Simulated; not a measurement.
**SiO2: relaxing cell and atoms**

The task, for SiO2: one run (relaxing cell and atoms).

Program: an electronic-structure code. Level of theory: DFT PBEsol, scalar-relativistic, plane waves, PAW. These are calculated values, not measurements.

**1. The structure to begin with**

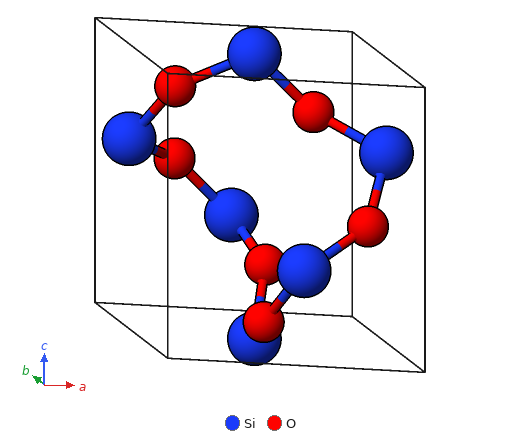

The starting structure, seen slightly off an axis (silicon blue, oxygen red). Atoms on the faces are drawn again on the opposite ones.

Coordinates:

```
CELL_PARAMETERS angstrom
4.91580 0.00000 0.00000
-2.45790 4.25721 0.00000
0.00000 0.00000 5.40910
ATOMIC_POSITIONS crystal
Si 0.53030 0.00000 0.33333
Si 0.00000 0.53030 0.66667
Si 0.46970 0.46970 0.00000
O 0.14620 0.41420 0.88100
O 0.58580 0.73200 0.21433
O 0.26800 0.85380 0.54767
O 0.41420 0.14620 0.11900
O 0.73200 0.58580 0.78567
O 0.85380 0.26800 0.45233
```

The structure rests on an entry of the Crystallography Open Database; cell or positions may have been set otherwise for this series.

**2. Relaxing cell and atoms: SiO2, no spin**

File input.yaml:

```yaml
crystal:
  lattice:
    - [4.9158, 0.0, 0.0]
    - [-2.4579, 4.2572076799, 0.0]
    - [0.0, 0.0, 5.4091]
  atoms:
    - { symbol: Si, position: [0.5303, 0.0, 0.3333333333] }
    - { symbol: Si, position: [0.0, 0.5303, 0.6666666667] }
    - { symbol: Si, position: [0.4697, 0.4697, 0.0] }
    - { symbol: O, position: [0.1462, 0.4142, 0.881] }
    - { symbol: O, position: [0.5858, 0.732, 0.2143333333] }
    - { symbol: O, position: [0.268, 0.8538, 0.5476666667] }
    - { symbol: O, position: [0.4142, 0.1462, 0.119] }
    - { symbol: O, position: [0.732, 0.5858, 0.7856666667] }
    - { symbol: O, position: [0.8538, 0.268, 0.4523333333] }
scf:
  occupations: { method: fixed }
output:
  forces: true
  stress: true
  eigenvalues: true
  write_density: true
  write_potential: true
  elf: true
  volumetric_format: npy
hamiltonian:
  xc: pbesol
basis:
  ecutwfc: 700
kpoints:
  mp_grid: { grid: [4, 4, 4] }
relax:
  f_tol: 0.003
  max_steps: 80
  cell: { stress_tol: 0.05 }
```

On the command line:

```bash
dft run input.yaml --threads 4 --pin off --max-ram 8192MiB --backend cpu --events-out ev --progress --plain --runs-dir out
```

The program printed:

```text
Warning: RAYON_NUM_THREADS=4 ignored (pool sized by the plan → 4); use --threads N
Engine: dft, x86_64-unknown-linux-gnu
Pseudopotentials: kind: paw
Pseudopotential: Si, paw, valence charge 4, recommended cutoff 420 eV (normal), Si.paw
Pseudopotential: O, paw, valence charge 6, recommended cutoff 420 eV (normal), O.paw
Functional definition: PBEsol
  exchange = pbesol_x
  correlation = pbesol_c
Crystal: 9 atoms, lattice volume = 113.199 Å³
Basis set: ecut = 700 eV, 4775 PW (Γ), exchange–correlation on 90×90×96 points (8 copies of the dense FFT grid, shifted against one another)
Bands: 33, of which v1, the nominal top of the filled ones, is band 24 counted from 1 (23 counted from 0)
Symmetry: 6 space group operations
Space group: P3121 (ITA 152), of the structure as read, at distance tolerance 4.8e-5 Å
k-points: 13 of 64 (time reversal used)
Non-local potential: Si, projectors of the file, l = 0: 2, l = 1: 2, l = 2: 2
Non-local potential: O, projectors of the file, l = 0: 2, l = 1: 2, l = 2: 1
PAW form: soft (Blöchl's): semilocal exchange-correlation on the pseudo side does not see the compensation charge
PAW frozen core: Si, regenerated for the run's functional, and the local potential with it (the file was generated under x = pbe(κ = 0.804, μ = 0.2195149727645171), c = pbe(β = 0.06672455060314922))
PAW frozen core: O, regenerated for the run's functional, and the local potential with it (the file was generated under x = pbe(κ = 0.804, μ = 0.2195149727645171), c = pbe(β = 0.06672455060314922))
PAW one-centre angular grid: Si, 110 points (default); XC on 64 Gauss nodes
PAW one-centre angular grid: O, 110 points (default); XC on 64 Gauss nodes
Initial density: superposition of atomic densities (neutral atoms: chi_scale 0, normalization atom), corrected by the library's trained network
Initial wavefunctions: pseudopotential atomic-orbital guess
Functional: x = pbesol(κ = 0.804, μ = 0.12345679012345678), c = pbesol(β = 0.046)
SCF iter   1: F=—  HF=-5239.883475 eV  |F-HF|=—  |Δ(HF+E_count)|=         —  Δρ=1.20e-2  dr2=1.26e-1  ethr=1.77e-3  ⟨swp⟩=4.9  Hψ=1966  notcnv=0  defer=82
preconditioner: auto → Resta (q_TF=auto, 2.365 Å⁻¹)  ε∞=3.1  [insulator: Δε(μ)=5.787 eV  Ē_g=16.816 eV  n_scr=22 (ndim 8)  ℏωp=24.2 eV  f_vac=0.115  ε∞_Penn≈3.1]
SCF iter   2: F=—  HF=-5239.847538 eV  |F-HF|=—  |Δ(HF+E_count)|=   3.59e-2  Δρ=1.84e-3  dr2=1.26e-3  ethr=2.62e-4  ⟨swp⟩=2.0  Hψ=766  notcnv=0  defer=89
SCF iter   3: F=—  HF=-5239.847712 eV  |F-HF|=—  |Δ(HF+E_count)|=   1.74e-4  Δρ=8.65e-4  dr2=4.77e-4  ethr=2.63e-6  ⟨swp⟩=2.1  Hψ=663  notcnv=0  defer=90
SCF iter   4: F=—  HF=-5239.847874 eV  |F-HF|=—  |Δ(HF+E_count)|=   1.62e-4  Δρ=2.23e-4  dr2=4.18e-5  ethr=9.93e-7  ⟨swp⟩=3.0  Hψ=601  notcnv=0  defer=90
SCF iter   5: F=—  HF=-5239.847886 eV  |F-HF|=—  |Δ(HF+E_count)|=   1.23e-5  Δρ=2.96e-5  dr2=1.34e-6  ethr=8.70e-8  ⟨swp⟩=3.0  Hψ=797  notcnv=0  defer=72
SCF iter   6: F=-5239.847889 eV  HF=-5239.847889 eV  |F-HF|=5.23e-8  |Δ(HF+E_count)|=   2.44e-6  Δρ=3.61e-6  dr2=1.71e-8  ethr=2.08e-10  ⟨swp⟩=19.5  Hψ=4040  notcnv=0
SCF 1 converged in 6 iterations: F = -5239.847889 eV  dr2 = 1.71e-8
relax step   1: F+E_penalty+E_count = -5239.84788879 eV  Δ(F+E_penalty+E_count) = +0.000e0 eV  max|allowed force component| = 2.512e-1 eV/Å  Δτ_max = 0.0000 Å  P = +4.191 GPa  Ω = 113.199 Å³  (6 SCF iters, dr2 threshold 1.00e-7 eV, accepted)
Crystal: 9 atoms, lattice volume = 114.349 Å³
Basis set: ecut = 700 eV, 4835 PW (Γ), exchange–correlation on 90×90×96 points (8 copies of the dense FFT grid, shifted against one another)
Initial density: handed on by an earlier stage of this run
Initial wavefunctions: those handed on with the density
iter 1 solved again at ethr=1.26e-5 eV; its pass at ethr=3.10e-3 eV (dr2=6.03e-3 eV) is discarded
SCF iter   1: F=—  HF=-5239.871972 eV  |F-HF|=—  |Δ(HF+E_count)|=         —  Δρ=2.26e-3  dr2=5.13e-3  ethr=1.26e-5  ⟨swp⟩=2.0  Hψ=1429  notcnv=0  defer=90
preconditioner: auto → Resta (q_TF=auto, 2.361 Å⁻¹)  ε∞=3.1  [insulator: Δε(μ)=5.814 eV  Ē_g=16.789 eV  n_scr=22 (ndim 8)  ℏωp=24.1 eV  f_vac=0.116  ε∞_Penn≈3.1]
SCF iter   2: F=—  HF=-5239.870427 eV  |F-HF|=—  |Δ(HF+E_count)|=   1.54e-3  Δρ=7.30e-4  dr2=4.94e-4  ethr=1.07e-5  ⟨swp⟩=2.0  Hψ=656  notcnv=0  defer=90
SCF iter   3: F=—  HF=-5239.870288 eV  |F-HF|=—  |Δ(HF+E_count)|=   1.39e-4  Δρ=3.20e-4  dr2=1.40e-4  ethr=1.03e-6  ⟨swp⟩=2.0  Hψ=603  notcnv=0  defer=87
SCF iter   4: F=—  HF=-5239.870272 eV  |F-HF|=—  |Δ(HF+E_count)|=   1.59e-5  Δρ=5.48e-5  dr2=3.68e-6  ethr=2.92e-7  ⟨swp⟩=3.0  Hψ=776  notcnv=0  defer=91
SCF iter   5: F=-5239.870278 eV  HF=-5239.870278 eV  |F-HF|=2.82e-7  |Δ(HF+E_count)|=   5.58e-6  Δρ=8.98e-6  dr2=9.99e-8  ethr=1.87e-9  ⟨swp⟩=17.9  Hψ=4058  notcnv=0
SCF 2 converged in 5 iterations: F = -5239.870278 eV  dr2 = 9.99e-8
relax step   2: F+E_penalty+E_count = -5239.87027801 eV  Δ(F+E_penalty+E_count) = -2.239e-2 eV  max|allowed force component| = 1.547e-1 eV/Å  Δτ_max = 0.0015 Å  P = +2.234 GPa  Ω = 114.349 Å³  energy of the carried Pulay correction = -3.130e-5 eV  (5 SCF iters, dr2 threshold 9.00e-7 eV, accepted)
Crystal: 9 atoms, lattice volume = 115.669 Å³
Basis set: ecut = 700 eV, 4859 PW (Γ), exchange–correlation on 90×90×96 points (8 copies of the dense FFT grid, shifted against one another)
iter 1 solved again at ethr=1.67e-5 eV; its pass at ethr=3.10e-3 eV (dr2=8.03e-3 eV) is discarded
SCF iter   1: F=—  HF=-5239.882274 eV  |F-HF|=—  |Δ(HF+E_count)|=         —  Δρ=2.60e-3  dr2=6.88e-3  ethr=1.67e-5  ⟨swp⟩=1.9  Hψ=1429  notcnv=0  defer=89
preconditioner: auto → Resta (q_TF=auto, 2.356 Å⁻¹)  ε∞=3.1  [insulator: Δε(μ)=5.730 eV  Ē_g=16.676 eV  n_scr=22 (ndim 8)  ℏωp=23.9 eV  f_vac=0.119  ε∞_Penn≈3.1]
SCF iter   2: F=—  HF=-5239.880209 eV  |F-HF|=—  |Δ(HF+E_count)|=   2.06e-3  Δρ=8.44e-4  dr2=6.83e-4  ethr=1.43e-5  ⟨swp⟩=2.0  Hψ=658  notcnv=0  defer=90
SCF iter   3: F=—  HF=-5239.880020 eV  |F-HF|=—  |Δ(HF+E_count)|=   1.89e-4  Δρ=3.66e-4  dr2=1.90e-4  ethr=1.42e-6  ⟨swp⟩=2.0  Hψ=631  notcnv=0  defer=87
SCF iter   4: F=—  HF=-5239.879998 eV  |F-HF|=—  |Δ(HF+E_count)|=   2.18e-5  Δρ=6.35e-5  dr2=5.28e-6  ethr=3.96e-7  ⟨swp⟩=3.1  Hψ=817  notcnv=0  defer=91
SCF iter   5: F=-5239.880006 eV  HF=-5239.880006 eV  |F-HF|=4.25e-7  |Δ(HF+E_count)|=   7.82e-6  Δρ=1.04e-5  dr2=1.40e-7  ethr=1.87e-9  ⟨swp⟩=17.8  Hψ=4109  notcnv=0
SCF 3 converged in 5 iterations: F = -5239.880006 eV  dr2 = 1.40e-7
relax step   3: F+E_penalty+E_count = -5239.88000631 eV  Δ(F+E_penalty+E_count) = -9.728e-3 eV  max|allowed force component| = 4.190e-2 eV/Å  Δτ_max = 0.0023 Å  P = +0.052 GPa  Ω = 115.669 Å³  energy of the carried Pulay correction = -6.682e-5 eV  (5 SCF iters, dr2 threshold 9.00e-7 eV, accepted)
Crystal: 9 atoms, lattice volume = 115.693 Å³
iter 1 solved again at ethr=5.97e-8 eV; its pass at ethr=3.10e-3 eV (dr2=2.86e-5 eV) is discarded
SCF iter   1: F=—  HF=-5239.880255 eV  |F-HF|=—  |Δ(HF+E_count)|=         —  Δρ=1.71e-4  dr2=2.91e-5  ethr=5.97e-8  ⟨swp⟩=2.8  Hψ=1623  notcnv=0  defer=34
preconditioner: auto → Resta (q_TF=auto, 2.356 Å⁻¹)  ε∞=3.1  [insulator: Δε(μ)=5.743 eV  Ē_g=16.688 eV  n_scr=22 (ndim 8)  ℏωp=23.9 eV  f_vac=0.115  ε∞_Penn≈3.1]
SCF iter   2: F=—  HF=-5239.880230 eV  |F-HF|=—  |Δ(HF+E_count)|=   2.55e-5  Δρ=6.98e-5  dr2=5.99e-6  ethr=5.97e-8  ⟨swp⟩=2.2  Hψ=638  notcnv=0  defer=34
SCF iter   3: F=—  HF=-5239.880228 eV  |F-HF|=—  |Δ(HF+E_count)|=   1.85e-6  Δρ=2.27e-5  dr2=6.37e-7  ethr=1.25e-8  ⟨swp⟩=2.0  Hψ=630  notcnv=0  defer=34
SCF iter   4: F=-5239.880228 eV  HF=-5239.880228 eV  |F-HF|=3.80e-8  |Δ(HF+E_count)|=   8.91e-8  Δρ=5.83e-6  dr2=4.53e-8  ethr=2.29e-10  ⟨swp⟩=14.1  Hψ=3696  notcnv=0
SCF 4 converged in 4 iterations: F = -5239.880228 eV  dr2 = 4.53e-8
relax step   4: F+E_penalty+E_count = -5239.88022791 eV  Δ(F+E_penalty+E_count) = -2.216e-4 eV  max|allowed force component| = 3.100e-2 eV/Å  Δτ_max = 0.0009 Å  P = -0.038 GPa  Ω = 115.693 Å³  energy of the carried Pulay correction = -6.747e-5 eV  (4 SCF iters, dr2 threshold 1.10e-7 eV, accepted)
Crystal: 9 atoms, lattice volume = 115.591 Å³
iter 1 solved again at ethr=7.25e-7 eV; its pass at ethr=3.10e-3 eV (dr2=3.48e-4 eV) is discarded
SCF iter   1: F=—  HF=-5239.880847 eV  |F-HF|=—  |Δ(HF+E_count)|=         —  Δρ=6.15e-4  dr2=3.85e-4  ethr=7.25e-7  ⟨swp⟩=2.9  Hψ=1696  notcnv=0  defer=90
preconditioner: auto → Resta (q_TF=auto, 2.357 Å⁻¹)  ε∞=3.1  [insulator: Δε(μ)=5.744 eV  Ē_g=16.690 eV  n_scr=22 (ndim 8)  ℏωp=23.9 eV  f_vac=0.114  ε∞_Penn≈3.1]
SCF iter   2: F=—  HF=-5239.880728 eV  |F-HF|=—  |Δ(HF+E_count)|=   1.20e-4  Δρ=3.04e-4  dr2=9.60e-5  ethr=7.25e-7  ⟨swp⟩=2.0  Hψ=631  notcnv=0  defer=73
SCF iter   3: F=—  HF=-5239.880674 eV  |F-HF|=—  |Δ(HF+E_count)|=   5.41e-5  Δρ=3.56e-5  dr2=1.49e-6  ethr=2.00e-7  ⟨swp⟩=2.0  Hψ=631  notcnv=0  defer=38
SCF iter   4: F=—  HF=-5239.880662 eV  |F-HF|=—  |Δ(HF+E_count)|=   1.14e-5  Δρ=2.24e-5  dr2=4.21e-7  ethr=3.11e-9  ⟨swp⟩=2.0  Hψ=697  notcnv=0  defer=32
SCF iter   5: F=-5239.880662 eV  HF=-5239.880662 eV  |F-HF|=3.39e-8  |Δ(HF+E_count)|=   3.75e-8  Δρ=5.20e-6  dr2=3.11e-8  ethr=1.25e-10  ⟨swp⟩=14.5  Hψ=3815  notcnv=0
SCF 5 converged in 5 iterations: F = -5239.880662 eV  dr2 = 3.11e-8
relax step   5: F+E_penalty+E_count = -5239.88066217 eV  Δ(F+E_penalty+E_count) = -4.343e-4 eV  max|allowed force component| = 2.494e-3 eV/Å  Δτ_max = 0.0045 Å  P = -0.004 GPa  Ω = 115.591 Å³  energy of the carried Pulay correction = -6.474e-5 eV  (5 SCF iters, dr2 threshold 6.01e-8 eV, accepted)
Initial wavefunctions: pseudopotential atomic-orbital guess (no wavefunctions were taken with the density)
iter 1 solved again at ethr=4.76e-8 eV; its pass at ethr=3.10e-3 eV (dr2=2.29e-5 eV) is discarded
SCF iter   1: F=—  HF=-5239.880392 eV  |F-HF|=—  |Δ(HF+E_count)|=         —  Δρ=9.44e-5  dr2=1.78e-7  ethr=4.76e-8  ⟨swp⟩=3.1  Hψ=3125  notcnv=0  defer=90
preconditioner: auto → Resta (q_TF=auto, 2.357 Å⁻¹)  ε∞=3.1  [insulator: Δε(μ)=5.744 eV  Ē_g=16.695 eV  n_scr=22 (ndim 8)  ℏωp=23.9 eV  f_vac=0.114  ε∞_Penn≈3.1]
SCF iter   2: F=—  HF=-5239.880636 eV  |F-HF|=—  |Δ(HF+E_count)|=   2.44e-4  Δρ=4.75e-5  dr2=4.88e-8  ethr=3.70e-10  ⟨swp⟩=2.2  Hψ=710  notcnv=0  defer=88
SCF iter   3: F=—  HF=-5239.880725 eV  |F-HF|=—  |Δ(HF+E_count)|=   8.92e-5  Δρ=5.24e-6  dr2=1.01e-8  ethr=1.02e-10  ⟨swp⟩=2.0  Hψ=709  notcnv=0  defer=90
SCF iter   4: F=—  HF=-5239.880725 eV  |F-HF|=—  |Δ(HF+E_count)|=   5.98e-7  Δρ=1.28e-6  dr2=8.76e-10  ethr=2.10e-11  ⟨swp⟩=2.0  Hψ=632  notcnv=0  defer=90
SCF iter   5: F=—  HF=-5239.880726 eV  |F-HF|=—  |Δ(HF+E_count)|=   4.64e-8  Δρ=4.44e-7  dr2=1.14e-10  ethr=1.82e-12  ⟨swp⟩=2.0  Hψ=632  notcnv=0  defer=90
SCF iter   6: F=-5239.880726 eV  HF=-5239.880726 eV  |F-HF|=1.36e-11  |Δ(HF+E_count)|=   2.79e-9  Δρ=8.08e-8  dr2=4.90e-12  ethr=1.00e-12  ⟨swp⟩=15.7  Hψ=3000  notcnv=0
SCF 6 converged in 6 iterations: F = -5239.880726 eV  dr2 = 4.90e-12
relax step   6: F+E_penalty+E_count = -5239.88072553 eV  Δ(F+E_penalty+E_count) = -6.337e-5 eV  max|allowed force component| = 2.473e-3 eV/Å  Δτ_max = 0.0000 Å  P = -0.004 GPa  Ω = 115.591 Å³  stress off target by 1.62e-2 GPa  SCF on the basis re-selected at this cell (its energy is not comparable with the rows above)  (6 SCF iters)
basis re-selected at this cell: Δ(F+E_penalty+E_count) = -6.337e-5 eV, ΔP = -0.000 GPa vs the last step (what re-selecting the basis moved, of the pressure what is left beyond the Pulay correction that the steps carried, after the strain that the cell walked since its last selection, with what the two solves' SCF thresholds leave and, on support functions, any second-order correction that the steps lacked; it is no measure of the basis error at this ecutwfc). This SCF's stress stands 1.62e-2 GPa from its target on what of the cell is left free (relax.cell.stress_tol is 5.00e-2 GPa) and its largest allowed force component is 2.47e-3 eV/Å (relax.f_tol is 3.00e-3 eV/Å): within both
SCF converged after 6 iterations
Free energy (F): -5239.880726 eV
Harris-Foulkes:  -5239.880726 eV  (|F-HF|=1.36e-11)
Internal energy: -5239.880726 eV  (E = F + TS)
E sigma→0 (E₀):  -5239.880726 eV
Fermi energy:    2.234010 eV
--- Per-component energies (eV) ---
  E_band       = -216.411179
  E_kinetic    = 1201.496809
  E_local      = -2965.455642  (includes V_loc(G=0)·N_el)
  E_nonlocal   = 363.547085
  E_hartree    = 1059.583288
  E_xc         = -604.234896
  E_vxc        = -705.475181  (∫ρ·V_xc dr)
  E_paw        = -2417.821526  (= ΣΔE_a)
  E_vpaw       = -229.692390  (= ΣTr[D̂ρ^β])
  E_aug_tail   = 0.001441  (compensation charges beyond the density's cutoff)
  E_ewald      = -1877.303693
  E_core_change = 0.306409  (= ΣΔE_core)
  E_smearing   = -0.000000  (= −TS)
  E_closure    = -0.000000  (closes the sum)
  Σ components = -5239.880726   (vs F -5239.880726, Δ=0.00e0)
--- Forces (eV/Å), atoms counted from 1 ---
  atom   1  Si     0.00247338     0.00000000    -0.00000000
  atom   2  Si    -0.00123669     0.00214201     0.00000000
  atom   3  Si    -0.00123669    -0.00214201    -0.00000000
  atom   4  O      0.00101594    -0.00072514     0.00140394
  atom   5  O      0.00012002     0.00124240     0.00140394
  atom   6  O     -0.00113596    -0.00051726     0.00140394
  atom   7  O     -0.00113596     0.00051726    -0.00140394
  atom   8  O      0.00101594     0.00072514    -0.00140394
  atom   9  O      0.00012002    -0.00124240    -0.00140394
  max |Σ_I F_I| component: 4.08e-17 eV/Å
--- Stress (GPa, compression-positive) ---
        0.002285       0.000000       0.000000
        0.000000       0.002285      -0.000000
        0.000000      -0.000000      -0.016193
  P = ⅓ Tr σ = -0.0039 GPa (-0.039 kbar)
--- Band table (eV; the first three rows and the last of 13) ---
  k-point 0: bands = ["-16.9950", "-15.4843", "-15.4843", "-14.8413", "-14.8212", "-14.8212", "-5.9523", "-5.9523", "-3.1237", "-3.1110", "-2.9184", "-2.9184", "-0.6391", "-0.6391", "-0.4281", "-0.1751", "0.7961", "0.7961", "0.8123", "1.2573", "1.2573", "1.5848", "1.9437", "1.9437", "7.9777", "11.3136", "11.3136", "11.7499", "11.7499", "12.9597", "13.5785", "14.2454", "14.6371"]
  k-point 1: bands = ["-16.8750", "-16.0360", "-15.0327", "-14.8405", "-14.8319", "-14.8089", "-6.7470", "-4.9160", "-3.3451", "-3.2147", "-3.1868", "-2.5307", "-0.7178", "-0.4034", "-0.3464", "0.0131", "0.5076", "0.6833", "0.7749", "0.7760", "1.1853", "1.7343", "2.0335", "2.1623", "8.5755", "11.1702", "11.2079", "11.2642", "12.2286", "12.8100", "13.1723", "14.1415", "14.1639"]
  k-point 2: bands = ["-16.5350", "-16.5350", "-14.8536", "-14.8378", "-14.8378", "-14.8032", "-7.0476", "-3.9531", "-3.9531", "-3.3056", "-3.3056", "-2.3226", "-0.4398", "-0.4398", "-0.3306", "0.2650", "0.2650", "0.4501", "0.4501", "0.7488", "1.0549", "2.0468", "2.0468", "2.1680", "9.9226", "9.9226", "11.0586", "11.7557", "11.7557", "12.6963", "13.5808", "13.5808", "13.7241"]
  k-point 12: bands = ["-16.4380", "-16.0445", "-15.5168", "-14.9156", "-14.8664", "-14.8617", "-5.9326", "-4.9247", "-4.2218", "-2.9091", "-2.8225", "-2.6202", "-0.9547", "-0.7369", "-0.2845", "0.1087", "0.3341", "0.5583", "1.1091", "1.2191", "1.3224", "1.5468", "1.7178", "1.8786", "10.7374", "11.3019", "11.6541", "11.9584", "12.4028", "12.4034", "12.5939", "13.2798", "13.3438"]
--- Relaxed structure (5 steps of the walk, 5 accepted, 1 SCFs on fresh bases) ---
  F+E_penalty+E_count = -5239.88072553 eV   max|allowed force component| = 2.473e-3 eV/Å   (the final SCF, on the basis selected at the relaxed cell)
  cell:  # Å, volume = 115.5913 Å³
    - [4.951193582954104, -2.6196513823145125e-18, -4.077357288835779e-34]
    - [-2.475596791477052, 4.287859421892749, -2.763610545297013e-34]
    - [-4.486519653180071e-34, -6.101666728324895e-34, 5.444711448771722]
  atoms:
    - { symbol: Si, position: [0.5292533515396576, 3.623676017396896e-20, 0.33333333333333326] }
    - { symbol: Si, position: [-1.1102230246251565e-16, 0.5292533515396574, 0.6666666666666665] }
    - { symbol: Si, position: [0.47074664846034253, 0.4707466484603426, 1.3919472284433347e-22] }
    - { symbol: O, position: [0.14641188363795382, 0.4126809111966229, 0.8805759436679517] }
    - { symbol: O, position: [0.5873190888033769, 0.7337309724413307, 0.21390927700128476] }
    - { symbol: O, position: [0.2662690275586691, 0.8535881163620461, 0.5472426103346181] }
    - { symbol: O, position: [0.4126809111966229, 0.14641188363795385, 0.11942405633204847] }
    - { symbol: O, position: [0.7337309724413308, 0.587319088803377, 0.7860907229987149] }
    - { symbol: O, position: [0.8535881163620462, 0.2662690275586691, 0.4527573896653817] }
```

Wall time 5.7 s (4 threads of AMD EPYC 9R45 (Zen 5), shared host); peak memory 0.62 GiB.

Step by step:

| step | E - E(step 1) (eV/cell) | largest force component (eV/Å) | pressure (GPa) | volume (Å³) |
| --- | --- | --- | --- | --- |
| 1 | 0.0000 | 0.2512 | 4.19 | 113.20 |
| 2 | -0.0224 | 0.1547 | 2.23 | 114.35 |
| 3 | -0.0321 | 0.0419 | 0.05 | 115.67 |
| 4 | -0.0323 | 0.0310 | -0.04 | 115.69 |
| 5 | -0.0328 | 0.0025 | 0.00 | 115.59 |
| 6 | -0.0328 | 0.0025 | 0.00 | 115.59 |

Step 1 is the start. Step 6 repeats the geometry before it on a plane-wave basis chosen anew for that cell, so its energy need not be comparable with the rows above.

|  | before | after | change |
| --- | --- | --- | --- |
| a (Å) | 4.916 | 4.951 | +0.7 % |
| b (Å) | 4.916 | 4.951 | +0.7 % |
| c (Å) | 5.409 | 5.445 | +0.7 % |
| volume (Å³/atom) | 12.58 | 12.84 | +2.1 % |
| shortest distance (Å) | 1.607 | 1.619 | +0.7 % |
| space group (0.01 Å) | P3_121 | P3_121 | same |

The run keeps the 6 symmetry operations of the start, so it could not have lowered the symmetry.

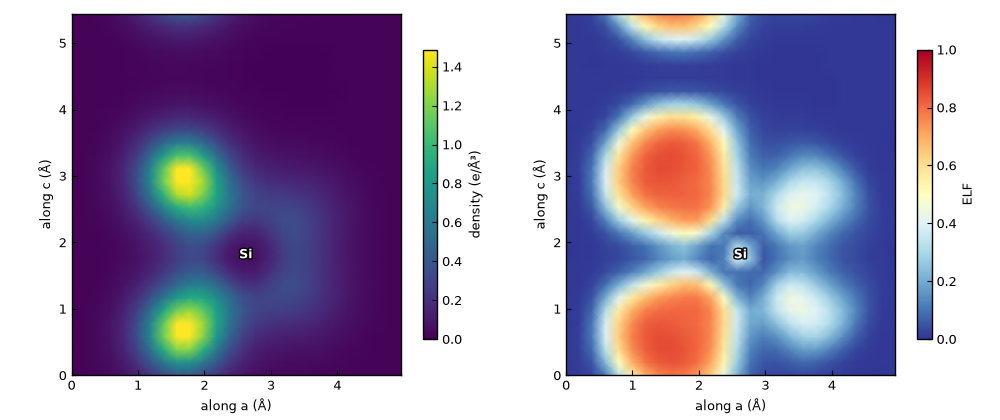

Density (left) and ELF (right) in a lattice plane of the grid's cell (edges 4.95 and 5.44 Å, at 0.000 of the third edge), which holds Si. Only atoms in the plane are labelled. Both are smooth fields of the valence electrons: close to the nuclei they are not physical.

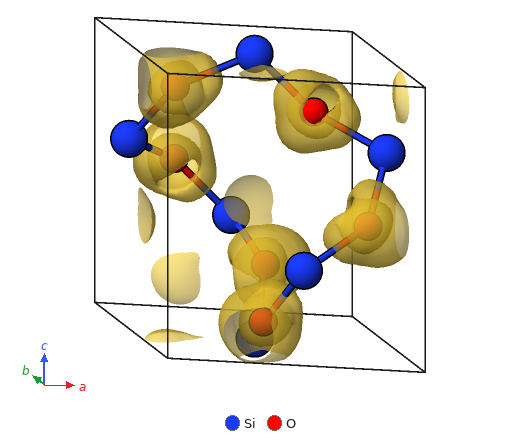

Surface of ELF = 0.80, drawn in one cell.

Outside the cores ELF peaks at 0.86 beside O, off the lines to its neighbours, 0.6 Å from O; 0.86 on the O–Si line, 0.7 Å from O; 0.85 in the shell around O, 0.7 Å from O.

**3. Summary of results**

| step | volume (Å³/atom) | pressure (GPa) | energy (eV) | gap on the mesh (eV) | time |
| --- | --- | --- | --- | --- | --- |
| 2 | 12.84 | 0.0 | -5239.881 | 5.74 | 5.7 s |

| quantity | value |
| --- | --- |
| relaxed cell, step 2 | a = 4.951 Å, b = 4.951 Å, c = 5.445 Å, α = 90.00°, β = 90.00°, γ = 120.00° |

What this shows: The values hold for the settings typed; their convergence was not tested in this session.

These are semilocal Kohn-Sham gaps, which aren't the measured quantity. Such gaps usually fall short of the measured ones.
